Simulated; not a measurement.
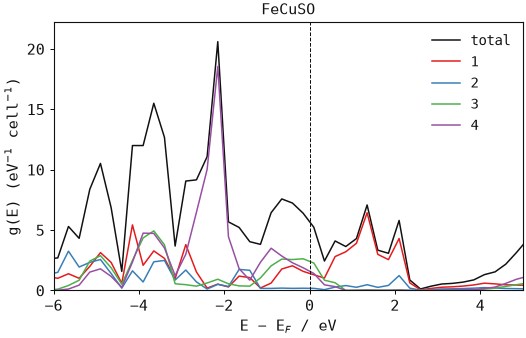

Density of states. Energies are counted from the Fermi level. The partial curves are projected on Löwdin-orthogonalised atomic shells.

The material is FeCuSO, space group P4/nmm, 8 atoms in the cell.

DFT with r2SCAN, PAW plane waves, spin-polarised, 6×6×3 k mesh, 500 eV cutoff, Fermi-Dirac smearing of 0.1 eV.

Q: The numbered curves are projections. Which is which? The candidates: Cu, Fe, O, S.

A: 1 is Fe; 2 is O; 3 is S; 4 is Cu.

Q: Metal or insulator, and how many states lie at the Fermi level?

A: It is a metal. The density of states at the Fermi level isn't well fixed here: it changes fast, and within 0.3 eV it runs from 3 to 6.9 per eV and cell.

This magnetic state lies 25 meV an atom above the lowest one found. The cell is at −7 GPa in this functional.

Run time: the run behind this (8 atoms in its input) needed 2 min (wall time) on one thread (processor not recorded). The program was a development build.
